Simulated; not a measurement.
**C2H2Al: single-point calculation**

System: C2H2Al, multiplicity 2.
Method: UKS B3LYP-D4/def2-TZVPP.

The geometry is a minimum found at another level. The geometry comes from this level: PBE0-D4/def2-TZVP.

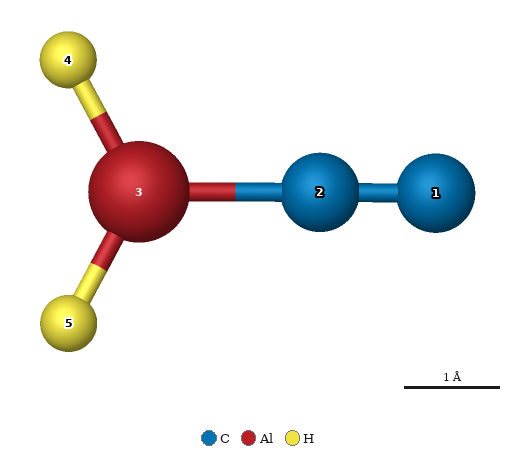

Fig. 1: The structure as given in the input (ball-and-stick view, seen on its broad side; atoms are numbered from 1 in the order of the input). Sticks mark near contacts. Bond lengths as drawn: Al–C 1.91 Å, Al–H 1.58 Å and C–C 1.22 Å.

**Input**
```yaml
crystal:
  periodic: [false, false, false]
  atoms:
    - {symbol: C, position_ang: [0.926883, -1.103699, 1.942139]}
    - {symbol: C, position_ang: [0.458666, -0.549739, 0.962245]}
    - {symbol: Al, position_ang: [-0.272002, 0.323941, -0.569945]}
    - {symbol: H, position_ang: [-1.201230, -0.512892, -1.531946]}
    - {symbol: H, position_ang: [0.087682, 1.842380, -0.802493]}
basis:
  gaussian: {orbitals: def2-TZVPP}
magnetization: {spin_polarized: true, initial_magnetization: 1}
hamiltonian: {xc: {name: B3LYP}, dispersion: d4}
```

Machine: 2 threads of Arm Neoverse V2, 23 GiB of memory available, shared host.

Launched with:
```bash
dft run in.yaml --threads 2 --pin off --events-out ev --progress --plain --max-ram 4352MiB
```

**Log**
```
Functional definition: B3LYP
  name "B3LYP"
  cite "Stephens, Devlin, Chabalowski & Frisch, J. Phys. Chem. 98, 11623 (1994) doi:10.1021/j100096a001"
  cite "Becke, Phys. Rev. A 38, 3098 (1988) doi:10.1103/PhysRevA.38.3098"
  cite "Lee, Yang & Parr, Phys. Rev. B 37, 785 (1988) doi:10.1103/PhysRevB.37.785"
  cite "Vosko, Wilk & Nusair, Can. J. Phys. 58, 1200 (1980) doi:10.1139/p80-159"
  parameter a0 = 0.2
  parameter ax = 0.72
  parameter ac = 0.81
  exchange = (1 - a0 - ax)*slater_x + ax*b88_x + a0*exact_x
  correlation = (1 - ac)*vwn_rpa_c + ac*lyp_c
771 factors; their error is unknown
mean field evaluation 1: about -8684.8864 eV, gradient 4.3e1 eV
mean field evaluation 2: about -8501.5092 eV, gradient 1.2e2 eV
mean field evaluation 4: about -8691.8412 eV, gradient 3.5e1 eV
mean field evaluation 8: about -8699.8590 eV, gradient 5.3e-1 eV
mean field evaluation 16: about -8699.8779 eV, gradient 1.8e-2 eV
mean field evaluation 32: about -8699.8780 eV, gradient 2.7e-5 eV
mean field -8699.87798958 eV, -319.7146191281 hartree, gradient 7.2e-6 eV, S^2 0.771503; 4 other end points of the search recorded, 0 dependent functions left out
reference -8699.87823508 eV, -319.7146281498 hartree; 14, 13 occupied and 118, 119 virtual orbitals, 771 factors
Total energy: -8700.00293105 eV, -319.7192106422 hartree
```

**Summary**

| quantity | value |
| --- | --- |
| outcome | converged |
| total energy | −8700.0029 eV |
| mean-field energy | −8699.8782 eV |
| dispersion energy | −0.1247 eV |
| ⟨S²⟩ | 0.772 |
| SCF solution under orbital rotations | stable |
| wall time | 6 s (CPU time 11 s) |
| peak memory | 0.31 GiB |
